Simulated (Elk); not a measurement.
System: HfC, space group Fm-3m (No. 225).

Starting cell:
```cif
data_structure
_symmetry_space_group_name_H-M 'P 1'
_symmetry_Int_Tables_number 1
_cell_length_a 3.2880
_cell_length_b 3.2880
_cell_length_c 3.2880
_cell_angle_alpha 60.000
_cell_angle_beta 60.000
_cell_angle_gamma 60.000
_cell_volume 25.14
loop_
_atom_site_label
_atom_site_type_symbol
_atom_site_fract_x
_atom_site_fract_y
_atom_site_fract_z
_atom_site_occupancy
Hf1 Hf 0.50000 0.50000 0.50000 1
C1 C 0.00000 0.00000 0.00000 1
```

Method: all-electron LAPW DFT, no spin polarisation; energies at scaled volumes of the given cell, shape and fractions fixed, counted from the fit's minimum, third-order Birch-Murnaghan fit (Elk 11.2.3 (patched build)). Level: PBEsol.

k mesh 10×10×10; occupations Fermi–Dirac; smearing width 0.05 eV; potentials APW+lo converged; program settings rgkmax 10.

What does the calculation give for the energy against volume? The volume takes the values 11.81, 12.07, 12.32, 12.57, 12.82, 13.07, 13.32 Å³/atom.

A third-order Birch–Murnaghan fit gives V0 = 12.23 Å³/atom, B0 = 248 GPa and B′ = 4.0. The energy is 11.44 meV/atom at volume 11.81 Å³/atom and 65.81 meV/atom at 13.32 Å³/atom; the lowest computed point is at volume 12.32 Å³/atom (0.50 meV/atom), in a single well.

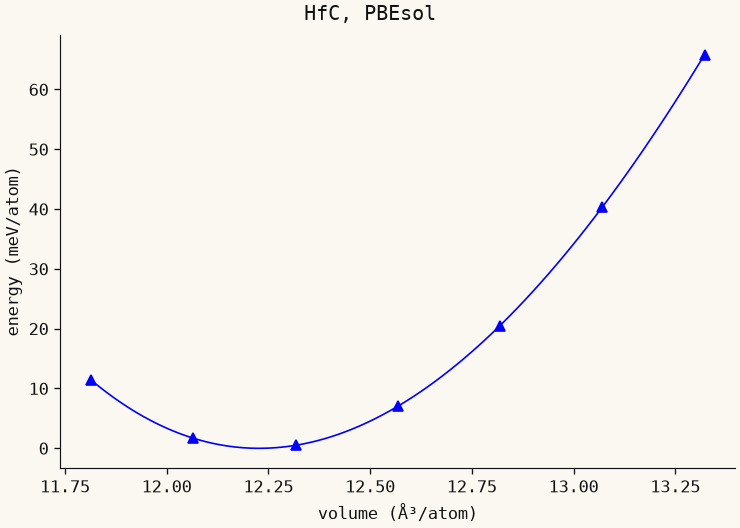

Run time: the PBEsol equation of state behind this (2 atoms in its input) took 11 min of wall time on 2 threads of Arm Neoverse N1. Command: `OMP_NUM_THREADS=2 elk`. The host was shared with other jobs, which can slow a run.
